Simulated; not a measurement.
# Relaxation around La on the In site in In₂O₃

La on the In site in In₂O₃, a crystal with space group R3̄c: charge state +1, in a supercell of 80 atoms whose total spin moment was set to 1 μB. The atoms were relaxed with r²SCAN.

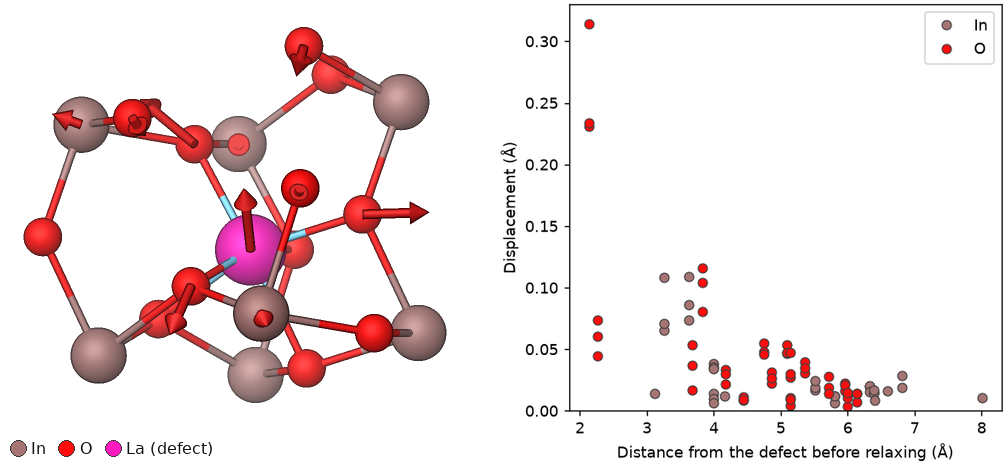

Left: the surroundings of the defect before relaxing, with arrows 5 times as long as the displacements. Right: how far each other atom moves.

The nearest neighbours of the La atom are six O. Their distance from it grows from 2.19 to 2.39 Å on average. La itself leaves the site's centre by 0.27 Å. The largest displacement of another atom is 0.31 Å; beyond 5.5 Å, half the shortest distance between a defect and its periodic image, no atom moves by more than 0.03 Å.

Cost of the run (relaxation of atoms, r2SCAN, spin-polarised, LaIn31O48, 80 atoms, charge +1, k-mesh 1×1×1, cutoff 500 eV): 10 min of wall time on 8 threads of Arm Neoverse V1, shared host.
